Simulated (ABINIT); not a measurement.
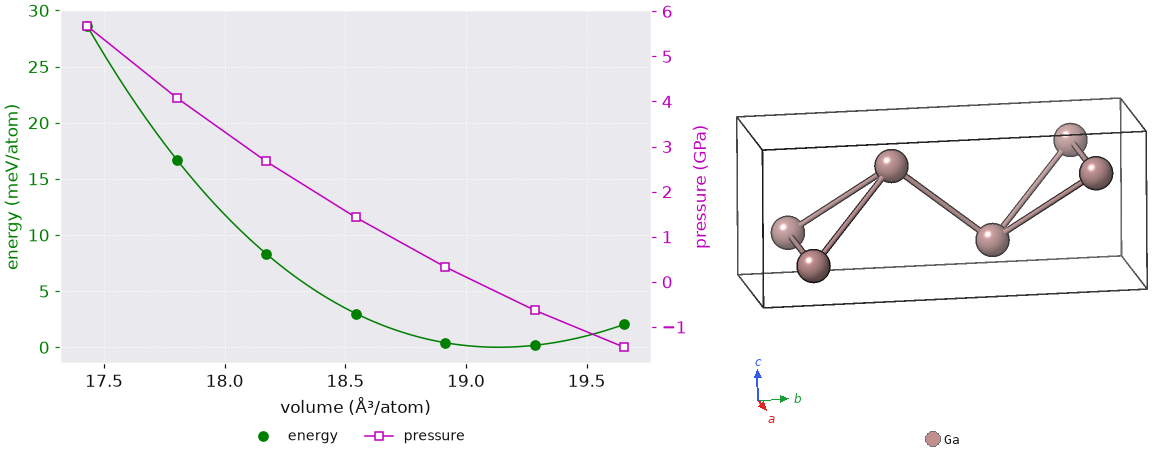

The plot gives the computed energy and pressure against volume for Ga, space group C2/c (No. 15). The conventional cell is drawn beside the plot.

Cell as given: a = 4.257 Å, b = 4.257 Å, c = 3.332 Å, α = 90.66°, β = 90.66°, γ = 142.09°; 2 atoms.

Computed with ABINIT 10.8.3: plane-wave DFT, no spin polarisation; energies at scaled volumes of the given cell, shape and fractions fixed, counted from the fit's minimum, third-order Birch-Murnaghan fit. Level: PBE.

```
         setting                      value
          k mesh                    10×10×8
     occupations                Fermi–Dirac
  smearing width                    0.05 eV
      potentials           JTH PAW PBE v2.0
     wave cutoff                   462.6 eV
program settings  ecut fine grid 925.187 eV
```

The printed pressures vanish at a volume slightly off the minimum of the energy fit, as a finite basis (Pulay stress) and smearing make them.

> Give the fitted equation-of-state parameters.

A third-order Birch–Murnaghan fit gives V0 = 19.14 Å³/atom, B0 = 49 GPa and B′ = 5.7.

> What does the pressure do across the range?

It falls from 5.67 GPa at volume 17.43 Å³/atom to −1.45 GPa at 19.66 Å³/atom, and changes sign near 19.04 Å³/atom.

Note: pressures at fixed basis lie under the slope of the energies; shape and atomic fractions are frozen while scaling, which makes layered, chain and framework solids too stiff.

The computed values:

```json
{"volume (Å³/atom)": "17.43", "energy (meV/atom)": "28.59", "pressure (GPa)": "5.67"}
{"volume (Å³/atom)": "17.80", "energy (meV/atom)": "16.71", "pressure (GPa)": "4.08"}
{"volume (Å³/atom)": "18.17", "energy (meV/atom)": "8.32", "pressure (GPa)": "2.67"}
{"volume (Å³/atom)": "18.54", "energy (meV/atom)": "3.00", "pressure (GPa)": "1.43"}
{"volume (Å³/atom)": "18.91", "energy (meV/atom)": "0.41", "pressure (GPa)": "0.33"}
{"volume (Å³/atom)": "19.28", "energy (meV/atom)": "0.18", "pressure (GPa)": "-0.63"}
{"volume (Å³/atom)": "19.66", "energy (meV/atom)": "2.03", "pressure (GPa)": "-1.45"}
```

Timing: the PBE equation of state behind this (2 atoms in its input) took 9.9 min of wall time on one thread of Arm Neoverse V1. Command: `abinit run.abi > log 2>&1`. The host was shared with other jobs, which can slow a run.
